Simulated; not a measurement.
# CH6O4Si: a spread of methods and bases

How do the results and run time of CH6O4Si respond when the settings are drawn wide?

Method: the settings change from run to run; program: unnamed code, Gaussian basis.

### Step 1. The geometry

The geometry comes from an earlier relaxation with PBE0-D4 in a triple-zeta def2 set; it is a stationary point, not always the lowest conformer.

SMILES `CO[Si](O)(O)O`, 12 atoms, charge 0, spin multiplicity 1.

Atoms are counted from 1 here; the program's logs count them from 0.

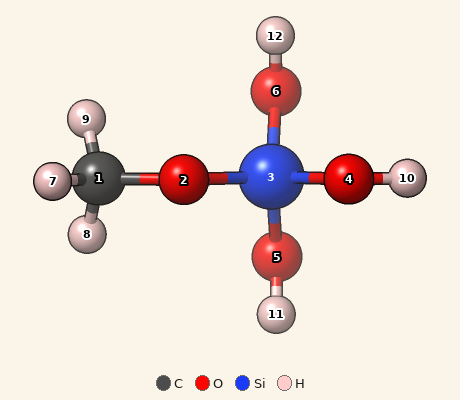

The geometry (carbon dark grey, oxygen red, silicon blue, hydrogen pink); atoms are numbered from 1 in the order of the file.

Geometry (Å):

```xyz
12
CH6O4Si
C    -0.33574   -1.35639    1.27840
O     0.59661   -0.72307    0.43178
Si    0.22749    0.53311   -0.53165
O     1.65513    0.84953   -1.25704
O    -0.97435    0.19932   -1.58472
O    -0.38031    1.80904    0.28523
H     0.17622   -2.16515    1.80205
H    -1.17079   -1.77951    0.71022
H    -0.74168   -0.66005    2.01962
H     1.65869    1.57198   -1.88606
H    -0.81997   -0.52737   -2.18910
H     0.18580    2.19326    0.95537
```

### Step 2. r2SCANh/pcseg-2

Contents of in.yaml:

```yaml
crystal:
  periodic: [false, false, false]
  atoms:
    - {symbol: C, position_ang: [-0.335735, -1.356386, 1.278398]}
    - {symbol: O, position_ang: [0.596607, -0.723069, 0.431785]}
    - {symbol: Si, position_ang: [0.227491, 0.533105, -0.531645]}
    - {symbol: O, position_ang: [1.655126, 0.849532, -1.257040]}
    - {symbol: O, position_ang: [-0.974345, 0.199323, -1.584718]}
    - {symbol: O, position_ang: [-0.380311, 1.809039, 0.285226]}
    - {symbol: H, position_ang: [0.176217, -2.165148, 1.802048]}
    - {symbol: H, position_ang: [-1.170789, -1.779510, 0.710220]}
    - {symbol: H, position_ang: [-0.741677, -0.660054, 2.019619]}
    - {symbol: H, position_ang: [1.658686, 1.571984, -1.886056]}
    - {symbol: H, position_ang: [-0.819968, -0.527373, -2.189104]}
    - {symbol: H, position_ang: [0.185797, 2.193258, 0.955367]}
basis:
  gaussian: {orbitals: pcseg-2}
hamiltonian: {xc: {name: r2SCANh}}
```

Started as:

```
$ dft run in.yaml --threads 4 --pin off --events-out ev --progress --plain --max-ram 10444MiB
```

The log of the run:

```text
Functional definition: r2SCANh
  name "r2SCANh"
  cite "Bursch, Neugebauer, Ehlert & Grimme, J. Chem. Phys. 156, 134105 (2022) doi:10.1063/5.0086040"
  cite "Furness, Kaplan, Ning, Perdew & Sun, J. Phys. Chem. Lett. 11, 8208 (2020) doi:10.1021/acs.jpclett.0c02405"
  cite "Furness, Kaplan, Ning, Perdew & Sun, J. Phys. Chem. Lett. 11, 9248 (2020) doi:10.1021/acs.jpclett.0c03077"
  parent r2scan
  parameter a = 0.1
  parameter k0 = 0.174
  parameter k1 = 0.065
  parameter a1 = 4.9479
  exchange = (1 - a)*r2scan_x(k0 = k0, k1 = k1, a1 = a1) + a*exact_x
  correlation = r2scan_c
1346 factors; their error is unknown
mean field evaluation 1: about -17188.4847 eV, gradient 1.0e2 eV
mean field evaluation 2: about -17169.9985 eV, gradient 1.4e2 eV
mean field evaluation 4: about -17204.6651 eV, gradient 4.8e0 eV
mean field evaluation 8: about -17204.7138 eV, gradient 1.6e-1 eV
mean field evaluation 16: about -17204.7064 eV, gradient 3.6e-4 eV
mean field -17204.70642674 eV, -632.2612994138 hartree, gradient 4.8e-5 eV, S^2 0.000000; 0 other end points of the search recorded, 0 dependent functions left out
reference -17204.70644010 eV, -632.2612999050 hartree; 29, 29 occupied and 239, 239 virtual orbitals, 1346 factors
Total energy: -17204.70644010 eV, -632.2612999050 hartree
```

It took 5 s on 4 threads of Arm Neoverse V2, shared host; peak memory 0.57 GiB.

### Step 3. PBE/cc-pVTZ-DK

Set apart from the defaults: charge -1, multiplicity 2, high accuracy, the search for lower states set to light.

Changes to in.yaml since step 2:

```diff
@@ -16,3 +16,8 @@
 basis:
-  gaussian: {orbitals: pcseg-2}
-hamiltonian: {xc: {name: r2SCANh}}
+  gaussian: {orbitals: cc-pVTZ-DK}
+total_charge: -1
+magnetization: {spin_polarized: true, initial_magnetization: 1}
+hamiltonian: {xc: {name: PBE}}
+accuracy: high
+scf: {lower_state_search: light}
+output: {forces: true}
```

Launched as before.

The log of the run, shortened:

```text
Functional definition: PBE
  name "PBE"
  cite "Perdew, Burke & Ernzerhof, Phys. Rev. Lett. 77, 3865 (1996) doi:10.1103/PhysRevLett.77.3865"
  parent pbe
[...]
4828 factors; integrals over basis functions are off by at most 1.9e-8 eV
[...]
mean field -17216.48996279 eV, -632.6943363765 hartree, gradient 5.1e-8 eV, S^2 0.750609; 2 other end points of the search recorded, 0 dependent functions left out
[...]
reference -17216.48996745 eV, -632.6943365479 hartree; 30, 29 occupied and 238, 239 virtual orbitals, 4828 factors
Total energy: -17216.48996745 eV, -632.6943365479 hartree
Relativity: scalar
Atom 0 at    -0.335735    -1.356386     1.278398 Å, force     0.110385     0.067614    -0.094209 eV/Å
Atom 1 at     0.596607    -0.723069     0.431785 Å, force     0.691216    -1.133377     0.754745 eV/Å
Atom 2 at     0.227491     0.533105    -0.531645 Å, force    -0.237389     0.629998    -0.467649 eV/Å
Atom 3 at     1.655126     0.849532    -1.257040 Å, force     1.379422    -0.906211     0.349794 eV/Å
Atom 4 at    -0.974345     0.199323    -1.584718 Å, force    -1.296321     0.968092     0.258237 eV/Å
Atom 5 at    -0.380311     1.809039     0.285226 Å, force    -1.538732     0.321542    -0.464648 eV/Å
Atom 6 at     0.176217    -2.165148     1.802048 Å, force     0.188635    -0.323233     0.213823 eV/Å
Atom 7 at    -1.170789    -1.779510     0.710220 Å, force    -0.328520    -0.161421    -0.253160 eV/Å
Atom 8 at    -0.741677    -0.660054     2.019619 Å, force    -0.152287     0.303836     0.290144 eV/Å
Atom 9 at     1.658686     1.571984    -1.886056 Å, force    -0.165482     0.903384    -0.732640 eV/Å
Atom 10 at    -0.819968    -0.527373    -2.189104 Å, force     0.329164    -1.266778    -0.996143 eV/Å
Atom 11 at     0.185797     2.193258     0.955367 Å, force     1.019909     0.596553     1.141706 eV/Å
Dipole moment:     0.042658    -0.253186     0.204819 e Å
```

It took 26 s on 4 threads of Arm Neoverse V2, shared host; peak memory 2.1 GiB.

Largest force 1.687 eV/Å, ⟨S²⟩ 0.751.

### Step 4. HSE06/x2c-TZVPPall

This run has the search for lower states set to light.

Changes to in.yaml since step 3:

```diff
@@ -16,7 +16,4 @@
 basis:
-  gaussian: {orbitals: cc-pVTZ-DK}
-total_charge: -1
-magnetization: {spin_polarized: true, initial_magnetization: 1}
-hamiltonian: {xc: {name: PBE}}
-accuracy: high
+  gaussian: {orbitals: x2c-TZVPPall}
+hamiltonian: {xc: {name: HSE06}}
 scf: {lower_state_search: light}
```

The command is unchanged.

The log of the run, shortened:

```text
Functional definition: HSE06
  name "HSE06"
  cite "Heyd, Scuseria & Ernzerhof, J. Chem. Phys. 118, 8207 (2003) doi:10.1063/1.1564060"
  cite "Krukau, Vydrov, Izmaylov & Scuseria, J. Chem. Phys. 125, 224106 (2006) doi:10.1063/1.2404663"
  cite "Heyd & Scuseria, J. Chem. Phys. 120, 7274 (2004) doi:10.1063/1.1668634"
  cite "Ernzerhof & Perdew, J. Chem. Phys. 109, 3313 (1998) doi:10.1063/1.476928"
  cite "Perdew, Burke & Ernzerhof, Phys. Rev. Lett. 77, 3865 (1996) doi:10.1103/PhysRevLett.77.3865"
  parent pbe
[...]
  # The whole range is PBE's own exchange, as in plane waves. The composition of these papers is wPBEh.
[...]
1440 factors; their error is unknown
119 factors; integrals over basis functions are off by at most 3.6e-7 eV
[...]
Atom 2 at     0.227491     0.533105    -0.531645 Å, force     0.011792    -0.009249     0.004046 eV/Å
Atom 3 at     1.655126     0.849532    -1.257040 Å, force     0.006476     0.063645    -0.057762 eV/Å
Atom 4 at    -0.974345     0.199323    -1.584718 Å, force     0.000836    -0.060271    -0.057578 eV/Å
Atom 5 at    -0.380311     1.809039     0.285226 Å, force     0.039160     0.042558     0.060288 eV/Å
Atom 6 at     0.176217    -2.165148     1.802048 Å, force    -0.012829     0.016705    -0.010022 eV/Å
Atom 7 at    -1.170789    -1.779510     0.710220 Å, force     0.018550     0.003878     0.017615 eV/Å
Atom 8 at    -0.741677    -0.660054     2.019619 Å, force     0.008540    -0.020833    -0.011708 eV/Å
Atom 9 at     1.658686     1.571984    -1.886056 Å, force    -0.001024    -0.072423     0.063294 eV/Å
Atom 10 at    -0.819968    -0.527373    -2.189104 Å, force    -0.013481     0.071998     0.058814 eV/Å
Atom 11 at     0.185797     2.193258     0.955367 Å, force    -0.054233    -0.037832    -0.066724 eV/Å
Dipole moment:     0.046925    -0.016311    -0.001644 e Å
```

It took 5.5 s on 4 threads of Arm Neoverse V2, shared host; peak memory 0.93 GiB.

Largest force 0.096 eV/Å, dipole 0.24 D.

### Step 5. SVWN5/cc-pVTZ-DK

Options: atoms shaken by 0.15 Å, the search for lower states set to light.

Contents of in.yaml:

```yaml
crystal:
  periodic: [false, false, false]
  atoms:
    - {symbol: C, position_ang: [-0.352393, -1.544268, 1.097625]}
    - {symbol: O, position_ang: [0.863423, -0.753591, 0.181765]}
    - {symbol: Si, position_ang: [0.117798, 0.547161, -0.300156]}
    - {symbol: O, position_ang: [1.513893, 0.827361, -1.236530]}
    - {symbol: O, position_ang: [-0.974562, -0.021512, -1.519681]}
    - {symbol: O, position_ang: [-0.549611, 1.790856, 0.291694]}
    - {symbol: H, position_ang: [0.283812, -2.338483, 1.798827]}
    - {symbol: H, position_ang: [-1.093678, -1.791818, 0.597285]}
    - {symbol: H, position_ang: [-0.810227, -0.891495, 2.221694]}
    - {symbol: H, position_ang: [1.457397, 1.842119, -1.753095]}
    - {symbol: H, position_ang: [-1.113723, -0.558709, -2.114596]}
    - {symbol: H, position_ang: [0.382200, 2.019119, 0.923484]}
basis:
  gaussian: {orbitals: cc-pVTZ-DK}
hamiltonian: {xc: {name: SVWN5}}
scf: {lower_state_search: light}
output: {forces: true}
```

Launched as before.

The log of the run, shortened:

```text
Functional definition: SVWN5
  name "SVWN5"
  cite "Dirac, Proc. Camb. Phil. Soc. 26, 376 (1930) doi:10.1017/S0305004100016108"
  cite "Slater, Phys. Rev. 81, 385 (1951) doi:10.1103/PhysRev.81.385"
  cite "Vosko, Wilk & Nusair, Can. J. Phys. 58, 1200 (1980) doi:10.1139/p80-159"
[...]
1462 factors; their error is unknown
[...]
mean field -17125.98761496 eV, -629.3684364383 hartree, gradient 1.7e-5 eV, S^2 0.000000; 0 other end points of the search recorded, 0 dependent functions left out
[...]
reference -17125.98765418 eV, -629.3684378796 hartree; 29, 29 occupied and 239, 239 virtual orbitals, 1462 factors
Total energy: -17125.98765418 eV, -629.3684378796 hartree
Relativity: scalar
Atom 0 at    -0.352393    -1.544268     1.097625 Å, force    10.351056     3.635177     9.268417 eV/Å
Atom 1 at     0.863423    -0.753591     0.181765 Å, force    -3.023952    -3.942292     5.199793 eV/Å
Atom 2 at     0.117798     0.547161    -0.300156 Å, force     1.107183    -4.106138    -9.193469 eV/Å
Atom 3 at     1.513893     0.827361    -1.236530 Å, force    -0.698140     5.564137    -1.505537 eV/Å
Atom 4 at    -0.974562    -0.021512    -1.519681 Å, force     2.239847    10.492226    12.057902 eV/Å
Atom 5 at    -0.549611     1.790856     0.291694 Å, force     2.244911     3.731207     4.948557 eV/Å
Atom 6 at     0.283812    -2.338483     1.798827 Å, force    -1.603208     1.488276    -2.513853 eV/Å
Atom 7 at    -1.093678    -1.791818     0.597285 Å, force    -6.811366    -2.651336    -5.326340 eV/Å
Atom 8 at    -0.810227    -0.891495     2.221694 Å, force     1.304574    -1.030646    -3.613490 eV/Å
Atom 9 at     1.457397     1.842119    -1.753095 Å, force     0.234325    -4.209019     2.060388 eV/Å
Atom 10 at    -1.113723    -0.558709    -2.114596 Å, force    -1.661708    -8.980956    -9.465038 eV/Å
Atom 11 at     0.382200     2.019119     0.923484 Å, force    -3.683521     0.009363    -1.917331 eV/Å
Dipole moment:    -0.156443     0.063686     0.496713 e Å
```

Run time: 2 s. Hardware: 4 threads of Arm Neoverse V2, shared host.

Largest force 16.140 eV/Å, dipole 2.52 D.

### Step 6. B3LYP/6-31++G**

This run has D3(BJ) with three-body dispersion.

Contents of in.yaml:

```yaml
crystal:
  periodic: [false, false, false]
  atoms:
    - {symbol: C, position_ang: [-0.335735, -1.356386, 1.278398]}
    - {symbol: O, position_ang: [0.596607, -0.723069, 0.431785]}
    - {symbol: Si, position_ang: [0.227491, 0.533105, -0.531645]}
    - {symbol: O, position_ang: [1.655126, 0.849532, -1.257040]}
    - {symbol: O, position_ang: [-0.974345, 0.199323, -1.584718]}
    - {symbol: O, position_ang: [-0.380311, 1.809039, 0.285226]}
    - {symbol: H, position_ang: [0.176217, -2.165148, 1.802048]}
    - {symbol: H, position_ang: [-1.170789, -1.779510, 0.710220]}
    - {symbol: H, position_ang: [-0.741677, -0.660054, 2.019619]}
    - {symbol: H, position_ang: [1.658686, 1.571984, -1.886056]}
    - {symbol: H, position_ang: [-0.819968, -0.527373, -2.189104]}
    - {symbol: H, position_ang: [0.185797, 2.193258, 0.955367]}
basis:
  gaussian: {orbitals: "6-31++G**"}
hamiltonian: {xc: {name: B3LYP}, dispersion: d3bjatm}
output: {forces: true}
```

The command is unchanged.

The log of the run, shortened:

```text
Functional definition: B3LYP
  name "B3LYP"
  cite "Stephens, Devlin, Chabalowski & Frisch, J. Phys. Chem. 98, 11623 (1994) doi:10.1021/j100096a001"
  cite "Becke, Phys. Rev. A 38, 3098 (1988) doi:10.1103/PhysRevA.38.3098"
  cite "Lee, Yang & Parr, Phys. Rev. B 37, 785 (1988) doi:10.1103/PhysRevB.37.785"
  cite "Vosko, Wilk & Nusair, Can. J. Phys. 58, 1200 (1980) doi:10.1139/p80-159"
[...]
1360 factors; integrals over basis functions are off by at most 7.8e-4 eV
[...]
mean field -17206.13414205 eV, -632.3137669838 hartree, gradient 6.0e-5 eV, S^2 0.000000; 0 other end points of the search recorded, 0 dependent functions left out
[...]
reference -17206.13450271 eV, -632.3137802377 hartree; 29, 29 occupied and 125, 125 virtual orbitals, 1360 factors
Total energy: -17206.53766006 eV, -632.3285959973 hartree
[...]
Atom 2 at     0.227491     0.533105    -0.531645 Å, force     0.024143    -0.048177     0.034039 eV/Å
Atom 3 at     1.655126     0.849532    -1.257040 Å, force     0.522588    -0.031076    -0.137749 eV/Å
Atom 4 at    -0.974345     0.199323    -1.584718 Å, force    -0.487461     0.044517    -0.263446 eV/Å
Atom 5 at    -0.380311     1.809039     0.285226 Å, force    -0.357112     0.398214     0.150762 eV/Å
Atom 6 at     0.176217    -2.165148     1.802048 Å, force     0.038411    -0.049732     0.030081 eV/Å
Atom 7 at    -1.170789    -1.779510     0.710220 Å, force    -0.054239    -0.034233    -0.044206 eV/Å
Atom 8 at    -0.741677    -0.660054     2.019619 Å, force    -0.022006     0.051267     0.055051 eV/Å
Atom 9 at     1.658686     1.571984    -1.886056 Å, force     0.064207     0.216359    -0.208335 eV/Å
Atom 10 at    -0.819968    -0.527373    -2.189104 Å, force    -0.004554    -0.217975    -0.214671 eV/Å
Atom 11 at     0.185797     2.193258     0.955367 Å, force     0.135734     0.161163     0.221913 eV/Å
Dipole moment:     0.042594    -0.034426     0.015299 e Å
```

It took 2.7 s on 4 threads of Arm Neoverse V2, shared host.

Largest force 0.556 eV/Å, dipole 0.27 D.

(Part 1 of 2 ends here.)
